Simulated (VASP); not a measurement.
# Hf: electron bands

Hafnium (Hf) (space group P6₃/mmc, No. 194); a = 3.153 Å and c = 4.989 Å. The bands below were calculated in VASP with the PBE functional (14 × 14 × 8 k-points). Zero is the Fermi level.

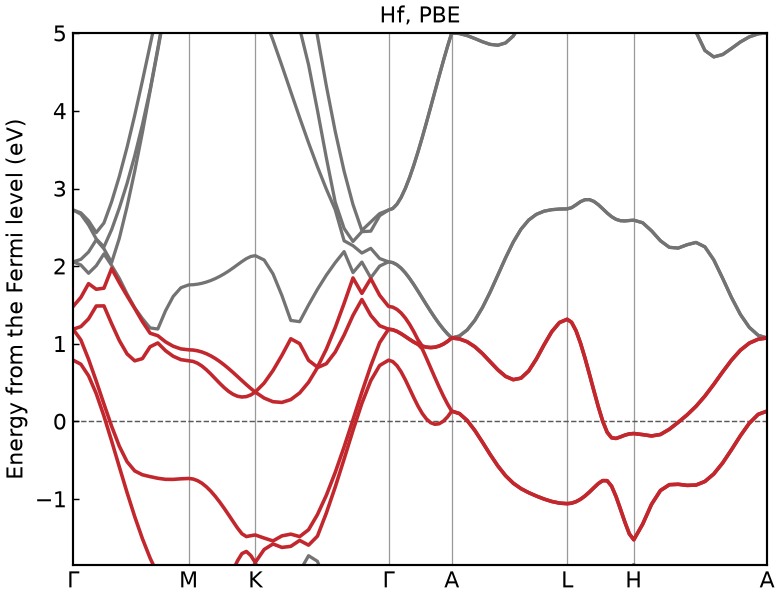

Four bands cross the Fermi level on these lines, so there is no gap. The lowest of them runs from −2.36 eV at M to 0.79 eV at Γ. Another, higher up, runs from −1.54 eV between K and Γ (about 13 % of the way from K) to 1.19 eV at Γ. The run leaves out spin–orbit coupling, which for Hf splits and shifts bands noticeably.

Measured cost: 54 s on 2 MPI ranks of AMD EPYC 7R43 (Zen 3), shared host (VASP, SCF and bands, PBE, Hf, 2 atoms, k-mesh 14×14×8, cutoff 400 eV).
